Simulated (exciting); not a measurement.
Si

The calculation's input:

```
<input>
  <title>Si</title>
  <structure speciespath="./" tshift="false">
    <crystal scale="1">
      <basevect>-4.481244195028 4.481244195028 2.511947533855</basevect>
      <basevect>4.481244195028 -4.481244195028 2.511947533855</basevect>
      <basevect>4.481244195028 4.481244195028 -2.511947533855</basevect>
    </crystal>
    <species speciesfile="Si.xml" rmt="2">
      <atom coord="0.500000000000 0.500000000000 0.000000000000"/>
      <atom coord="0.250000000000 0.750000000000 0.500000000000"/>
    </species>
  </structure>
  <groundstate do="fromscratch" ngridk="7 7 7" rgkmax="6.5" gmaxvr="14" lmaxapw="10" lmaxmat="10" lmaxvr="8" xctype="LDA_PW" stype="Gaussian" swidth="0.00183747" nempty="10" ValenceRelativity="iora*" epsengy="1e-05" epspot="1e-05" maxscl="60" tforce="true" outputlevel="high"/>
  <properties>
    <chargedensityplot>
      <plot3d>
        <box grid="19 19 19">
          <origin coord="0 0 0"/>
          <point coord="1 0 0"/>
          <point coord="0 1 0"/>
          <point coord="0 0 1"/>
        </box>
      </plot3d>
    </chargedensityplot>
    <elfplot>
      <plot3d>
        <box grid="19 19 19">
          <origin coord="0 0 0"/>
          <point coord="1 0 0"/>
          <point coord="0 1 0"/>
          <point coord="0 0 1"/>
        </box>
      </plot3d>
    </elfplot>
    <exccplot>
      <plot3d>
        <box grid="19 19 19">
          <origin coord="0 0 0"/>
          <point coord="1 0 0"/>
          <point coord="0 1 0"/>
          <point coord="0 0 1"/>
        </box>
      </plot3d>
    </exccplot>
  </properties>
</input>
```

Run with:

```sh
OMP_NUM_THREADS=1 exciting_smp
```

Below, planes, directions and counts refer to the conventional cell (a = 4.74 Å, b = 4.74 Å, c = 2.66 Å, α = 90.00°, β = 90.00°, γ = 90.00°).

Space group I4₁/amd; a structure from a database of computed crystals, not necessarily the ambient phase.

The calculation used exciting sodium, Kohn-Sham DFT of a periodic cell, LDA, all-electron LAPW+lo, shipped species files.

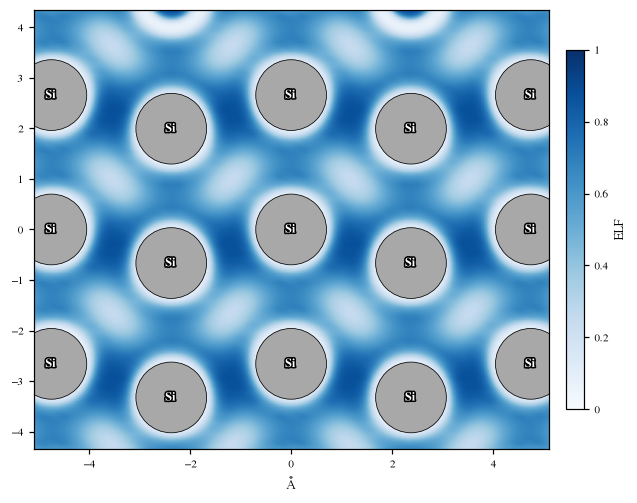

Figure 1. ELF on the (010) plane of the conventional cell. Grey discs cover the atomic cores.

Q: Read the bonding off the picture.

A: The plane passes through Si nuclei. Si–Si (2.46 Å): the ELF peaks at about 0.90 between the atoms; a covalent bond.

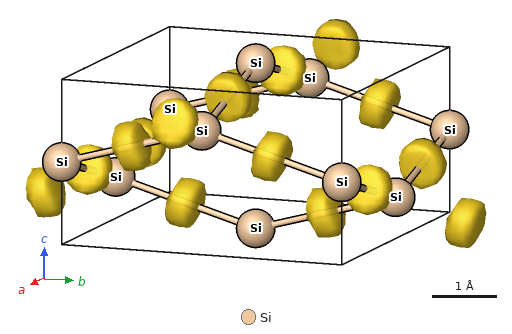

Figure 2. Isosurface of the electron localisation function at 0.8 (yellow), seen slightly off an axis. Only the valence region is drawn (cores and ρ < 0.01 e/Å³ removed). Sticks mark near contacts.

Q: Describe the localisation domains.

A: At this value the surface marks out eight regions between bonded Si–Si atoms (shared pairs), counted in one cell of 4 atoms. Any copies at cell faces, edges or corners count once.

Timing: the LDA single point behind this (2 atoms in its input) took 28 s on one thread of Arm Neoverse V1. The host was shared with other jobs.
